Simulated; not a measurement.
# V_N-V_Al (0) in a 54-atom cell of AlN (F-43m), part 2 of 2

One charge state (0) of a complex in AlN (F-43m), run in a cell of 54 host atoms with 1 N and 1 Al taken out.

Plane-wave PAW DFT, r2SCAN; relaxation and single points of a defect supercell.

So far: Set-up; Relaxation, r2SCAN.

### Step 2. Relaxation, r2SCAN (continued)

Level of this step: plane-wave PAW DFT, r2SCAN; relaxation of all atoms of a defect supercell; PAW set soft_1.

The steps of the relaxation:

| step | energy less that of the first step (eV) | largest force component (eV/Å) |
| --- | --- | --- |
| 1 | 0.0000 | 2.0936 |
| 2 | -1.5718 | 1.0758 |
| 3 | -2.1923 | 0.2487 |
| 4 | -2.2349 | 0.2830 |
| 5 | -2.2639 | 0.1608 |
| 6 | -2.2896 | 0.0742 |
| 7 | -2.2716 | 0.3440 |
| 8 | -2.2980 | 0.0491 |
| 9 | -2.3191 | 0.1717 |
| 10 | -2.0901 | 0.7472 |
| 11 | -2.3262 | 0.1809 |
| 12 | -2.3192 | 0.2430 |
| 13 | -2.3351 | 0.0254 |
| 14 | -2.3355 | 0.0148 |

Relaxation steps 7, 10, 12 were tried and not accepted.

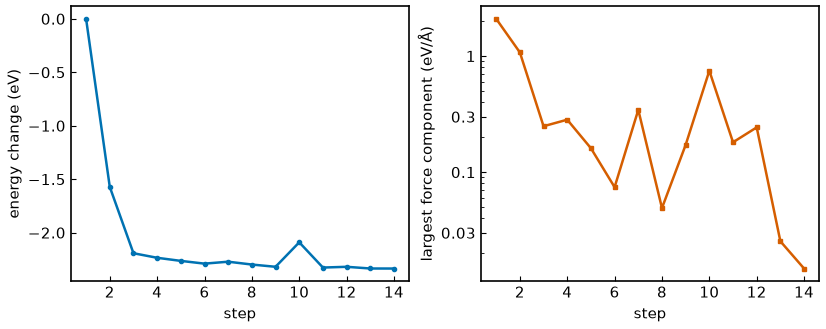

Energy and largest force along the relaxation.

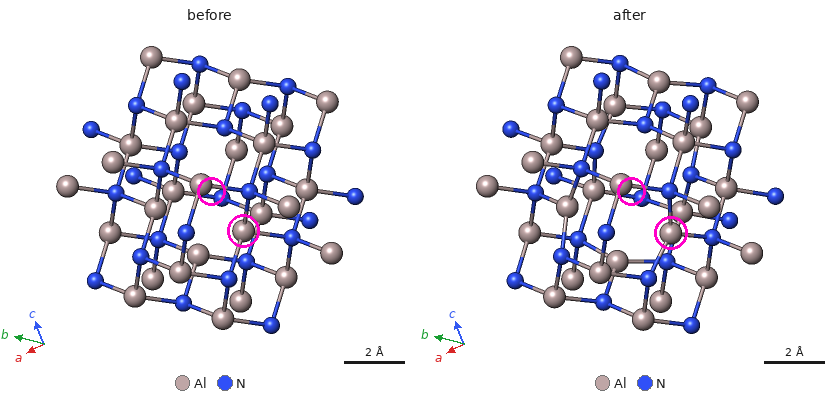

Before and after: the atoms that start within 5 Å of the centre. Al27, which moves most, is ringed if it is among them. A ring with no atom in it marks the empty centre.

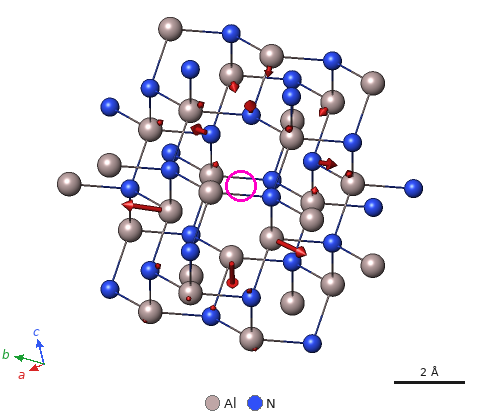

Displacements in the relaxation from the typed sites near the centre, exaggerated, the mean shift taken out; the longest in the cell stands for 0.33 Å. A ring marks the centre wherever it is empty.

The atoms that moved most (Å, from the sites as typed, ahead of the random displacement, the mean shift of all atoms taken out):

| atom | dx | dy | dz | length |
| --- | --- | --- | --- | --- |
| Al27 | -0.185 | -0.184 | -0.204 | 0.331 |
| Al43 | -0.177 | 0.199 | 0.176 | 0.319 |
| Al31 | 0.200 | -0.176 | 0.174 | 0.318 |
| N28 | 0.088 | 0.088 | 0.115 | 0.169 |
| N24 | -0.094 | 0.085 | -0.078 | 0.149 |
| N12 | 0.082 | -0.095 | -0.075 | 0.146 |
| Al25 | -0.069 | -0.069 | 0.002 | 0.098 |
| Al7 | -0.067 | -0.018 | 0.059 | 0.091 |

The largest force component ends at 0.0148 eV/Å, within the tolerance of 0.02 eV/Å. The energy fell by 2.34 eV, counted from the randomly displaced start.

The atoms nearest to the centre after the run:

| atom | distance (Å) |
| --- | --- |
| N12 | 2.508 |
| N24 | 2.519 |
| N28 | 2.535 |
| Al31 | 2.667 |
| Al43 | 2.677 |
| Al27 | 2.679 |
| Al11 | 3.206 |
| Al23 | 3.211 |
| Al17 | 3.211 |
| Al33 | 3.220 |
| Al39 | 3.221 |
| N10 | 3.222 |
| Al45 | 3.225 |
| N22 | 3.227 |
| N16 | 3.231 |
| N38 | 3.240 |

### Step 3. Levels and charges at this geometry

Defect states can disperse in a cell of this size, so the energy is taken again at a 2×2×2 shifted mesh, on the relaxed structure. This run also reports how far each state near the gap is spread.

The sampling is now a 2×2×2 shifted mesh.

Input file q0.point/input.yaml:

```yaml
crystal:
  checkpoint: "../q0.relax.run"
  host: checkpoint
basis:
  ecutwfc: 500
  xc_grid: 2
hamiltonian:
  xc: r2scan
  pseudopotentials: { kind: paw, paw: { folder: soft_1 } }
kpoints:
  mp_grid: { grid: [2, 2, 2], shift: [0.5, 0.5, 0.5] }
scf:
  occupations: { method: fermi_dirac, width: 0.01 }
  max_iter: 80
output:
  forces: true
  eigenvalues: true
  charged_corrections:
    epsilon: 4.64
    static_epsilon: 8.51
    defect_position: [0.375, 0.375, 0.541667]
  eigenstates: { localisation: true }
  populations: true
  band_densities: [{ bands: [v1, v1] }, { bands: [c1, c1] }]
  write_density: true
  write_potential: true
  volumetric_format: npy
checkpoint:
  read: "../q0.relax.run"
  write: "../q0.point.run"
  compress: false
  write_wavefunctions: false
  write_every: 100000
```

Command:

```console
$ dft run input.yaml --threads 4 --pin off --max-ram 7536MiB --backend cpu --events-out ev --progress --plain --runs-dir out
```

Numbers of over 12 decimals in the logs are rounded to 6 here.

What it wrote:

```text
[...]
crystal.checkpoint: the structure is that of <dir>, a `relax` run, at its step 14: its result, under r2scan at a charge of 0 e; 52 atoms read, 0 with a starting moment; crystal.structure_sha256 for this input is
[...]
Crystal: 52 atoms, lattice volume = 563.102 Å³
Basis set: ecut = 500 eV, 14331 PW (Γ), exchange–correlation on 144×144×144 points (8 copies of the dense FFT grid, shifted against one another)
Bands: 156, of which v1, the nominal top of the filled ones, is band 104 counted from 1 (103 counted from 0)
Symmetry: 1 space group operations
[...]
k-points: 4 of 8 (time reversal used)
[...]
Stability of the state it starts from, as read at its close in the unpolarized treatment: not read negative (Ritz values of 1 − χ₀K, real part plus size of imaginary part, from 1.0 to 1.8, by its mixing steps under no symmetry)
[...]
SCF iter   8: F=-24131.250341 eV  HF=-24131.250341 eV  |F-HF|=1.58e-9  |Δ(HF+E_count)|=   1.24e-7  Δρ=2.37e-6  dr2=3.22e-8  dr2_τ=2.06e-9  ethr=4.81e-11  ⟨swp⟩=21.2  Hψ=5313  notcnv=0
SCF 1 converged in 8 iterations: F = -24131.250341 eV  dr2 = 3.22e-8
[...]
SCF converged after 8 iterations
Free energy (F): -24131.250341 eV
[...]
Internal energy: -24131.250341 eV  (E = F + TS)
E sigma→0 (E₀):  -24131.250341 eV
Fermi energy:    8.165242 eV
[...]
--- Forces (eV/Å), atoms counted from 1 ---
  atom   1  Al     0.03456781     0.03712433     0.01643832
  atom   2  N     -0.05148090    -0.05581363    -0.04381383
  [... 8 atoms left out ...]
  atom  11  Al    -0.04811049    -0.05080490    -0.00319280
  atom  12  N     -0.13147448     0.03053934     0.03642901
  [... 4 atoms left out ...]
  atom  17  Al     0.06924388     0.00391432     0.14419040
  [... 5 atoms left out ...]
  atom  23  Al    -0.05256899    -0.04320602    -0.00607139
  atom  24  N      0.02072859    -0.14628227     0.04535286
  [... 2 atoms left out ...]
  atom  27  Al     0.05171612     0.05235719     0.06365537
  atom  28  N     -0.10807971    -0.11475947    -0.15119070
  [... 2 atoms left out ...]
  atom  31  Al     0.02771211     0.05698889     0.03293212
  [... 1 atom left out ...]
  atom  33  Al    -0.03195591     0.15581648     0.00186123
  [... 9 atoms left out ...]
  atom  43  Al     0.06303161     0.04073354     0.02565464
  [... 9 atoms left out ...]
  max |Σ_I F_I| component: 2.45e-2 eV/Å
--- Band table (eV) ---
[...]
[... further k-points left out ...]
--- Löwdin populations: 52 sites ---
  site symbol       q [e]
     0     Al      1.8885
     1      N      6.0419
  [... 8 atoms left out ...]
    10     Al      1.8896
    11      N      6.0685
  [... 4 atoms left out ...]
    16     Al      1.8891
  [... 5 atoms left out ...]
    22     Al      1.8893
    23      N      6.0689
  [... 2 atoms left out ...]
    26     Al      1.8641
    27      N      6.0613
  [... 2 atoms left out ...]
    30     Al      1.8628
  [... 1 atom left out ...]
    32     Al      1.8883
  [... 9 atoms left out ...]
    42     Al      1.8625
  [... 9 atoms left out ...]
  spilling = 0.008427 (of n_electrons = 208.000000)
--- Band densities, each state counted as filled ---
  window                                       electrons  max residual (eV)  cut levels
  bands: [v1, v1]                               2.000000             2.2e-9           0
  bands: [c1, c1]                               2.000000             5.0e-4           0
```

Elapsed: 73 s, on 4 threads of Arm Neoverse N1, shared host; peak memory 2.4 GiB; 4.7 min of CPU time.

Under r2SCAN at a 2×2×2 shifted mesh the largest force component on this structure is 0.17 eV/Å, so it isn't at rest in these settings.

From eigenstates.tsv, first k-point; energies on the run's zero. The participation number counts the atoms that a state is spread over, of 52; bands count from 0.

| spin | band | energy (eV) | occupation | participation | largest share on | share |
| --- | --- | --- | --- | --- | --- | --- |
| both | 98 | 6.126 | 2.00 | 14.0 | N28 | 0.21 |
| both | 99 | 6.131 | 2.00 | 14.9 | N12 | 0.15 |
| both | 100 | 6.304 | 2.00 | 9.8 | N28 | 0.25 |
| both | 101 | 6.477 | 2.00 | 6.3 | N12 | 0.24 |
| both | 102 | 7.653 | 2.00 | 4.2 | N28 | 0.46 |
| both | 103 | 7.875 | 2.00 | 3.8 | N24 | 0.36 |
| both | 104 | 8.438 | 0.00 | 9.1 | Al31 | 0.18 |
| both | 105 | 10.985 | 0.00 | 34.7 | Al27 | 0.06 |
| both | 106 | 11.204 | 0.00 | 33.8 | Al43 | 0.07 |
| both | 107 | 11.242 | 0.00 | 26.7 | Al27 | 0.11 |
| both | 108 | 11.558 | 0.00 | 30.5 | Al27 | 0.12 |

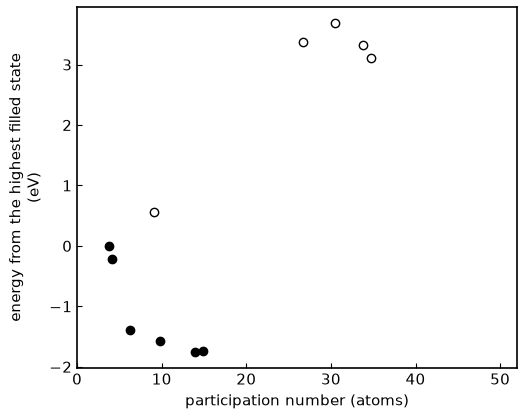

States next to the filling edge at the first k-point: energy against spread. Filled marks are occupied, open marks empty.

Under r2SCAN at the first k-point of a 2×2×2 shifted mesh, the highest filled state is spread over 4 of 52 atoms, and the lowest empty one, 0.56 eV above it, is spread over 9 of 52 atoms.

Löwdin populations of the atoms near the centre, and their excess over far atoms of the same element, which can also hold differences between inequivalent host sites (the log counts sites from 0):

| atom | distance from the centre (Å) | electrons | excess |
| --- | --- | --- | --- |
| N12 | 2.51 | 6.068 | 0.019 |
| N24 | 2.52 | 6.069 | 0.020 |
| N28 | 2.54 | 6.061 | 0.012 |
| Al31 | 2.67 | 1.863 | -0.023 |
| Al43 | 2.68 | 1.863 | -0.023 |
| Al27 | 2.68 | 1.864 | -0.021 |
| Al11 | 3.21 | 1.890 | 0.004 |
| Al23 | 3.21 | 1.889 | 0.004 |

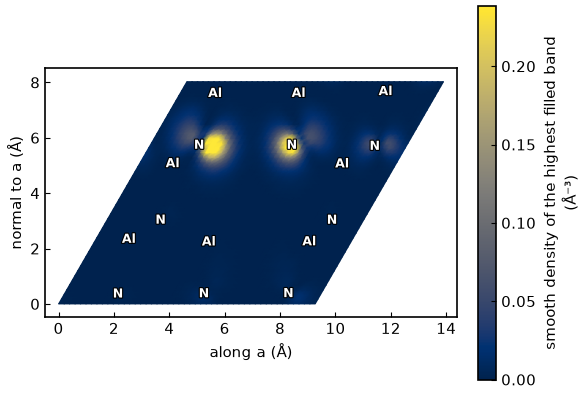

Smooth density of the highest filled band in the ac plane at fractional y = 0.375, through the centre, with atoms of Al and N within 0.45 Å of it.

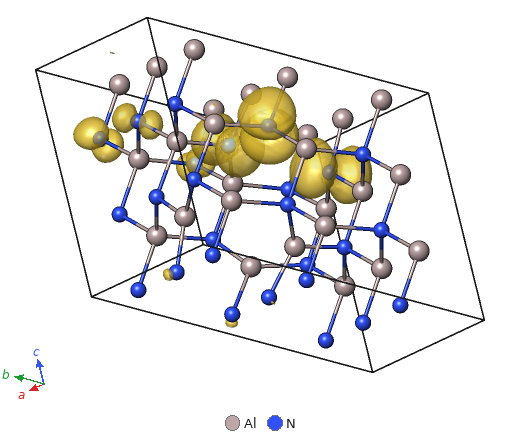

Surface of smooth density of the highest filled band = 0.025 Å⁻³, which holds about 70 % of the integral of its size.

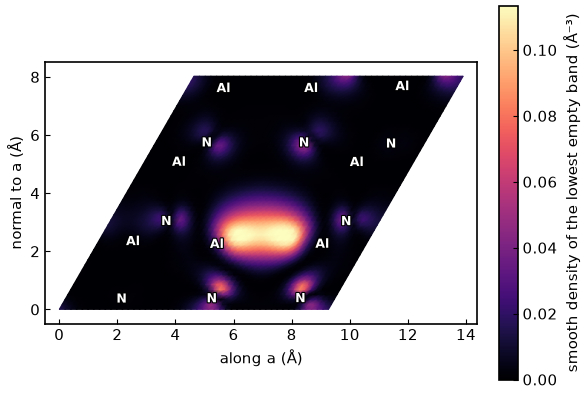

Smooth density of the lowest empty band in the ac plane at fractional y = 0.375, through the centre, with atoms of Al and N within 0.45 Å of it.

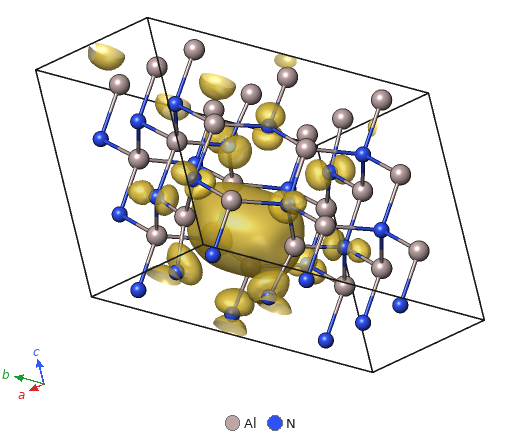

Surface of smooth density of the lowest empty band = 0.015 Å⁻³, which holds about 70 % of the integral of its size.

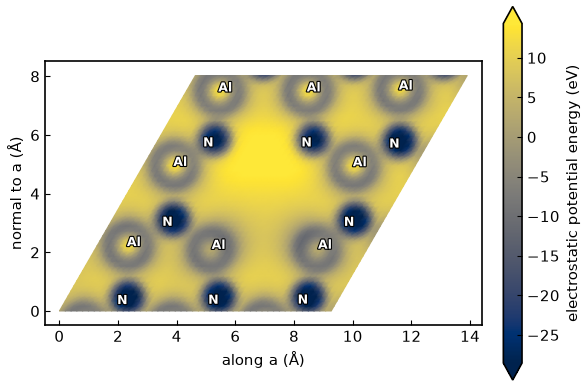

Electrostatic potential energy in the ac plane at fractional y = 0.375, through the centre, with atoms of Al and N within 0.45 Å of it. With pseudopotentials it is smooth inside the atoms' cores, unlike the true potential.

From the caveats of place-levels on the r2SCAN run of this state at a 2×2×2 shifted mesh, each cut to its opening words:

- charge 0: the far atoms show a dipole or second moment of the defect's charge, for which the correction takes or leaves out 2.353 eV: further moments aren't read, and [...]
- charge 0: its displacements don't fall off away from the defect: farther atoms stand 0.023 Å off the host's places

### Step 4. Results

| Item | Value |
| --- | --- |
| charge | 0 |
| total moment | none, the run has no spin polarisation |
| energy gained in the first finished relaxation of this state as set up | 2.34 eV, from the randomly displaced start |
| largest displacement from the ideal sites | 0.33 Å |
| atoms nearest to the centre | N 2.51, N 2.52, N 2.54, Al 2.67, Al 2.68, Al 2.68 Å |
| highest filled state at the first k-point | spread over 4 of 52 atoms |
| lowest empty state at the first k-point | 0.56 eV above it, spread over 9 of 52 atoms |

What this shows: At charge 0 the cell relaxes by 2.34 eV from its start (a figure that depends in part on that start) in its first finished relaxation; after the last one (r2SCAN) atoms stand up to 0.33 Å from the ideal sites; at the first k-point the highest filled state is spread over 4 of 52 atoms and the lowest empty one lies 0.56 eV above it. place-levels (r2SCAN) holds charge 0 at 0 μB (lowest) and 2 μB (0.00 eV over the lowest), and puts (+1/0) at 1.40 eV and (0/−1) at 1.87 eV above the valence top, with a gap of 3.92 eV. The energy fell by 2.335 eV from the randomly displaced start; against the sites as typed, Al27 ends farthest off, by 0.33 Å, once the mean shift is taken out. What this leaves open: r2SCAN makes the gap too small and tends to spread out bound carriers; force components of up to 0.17 eV/Å remain in a run at the final settings.

[Logs are printed without paths, hosts, clocks, repeated set-up lines and the standing remarks that a program may print on its own settings, such as how far it seeks lower states.]

[Hosts, paths, dates, database ids (printed as entryN), source tags and the programs' standing remarks are cut or masked in the printed files.]

[A defect's name tells the site on which it was built; relaxed atoms can leave that site.]

[For some hosts the program warned that the k-mesh of the response run may be too coarse for force constants and the static dielectric constant; such warnings are not shown here.]
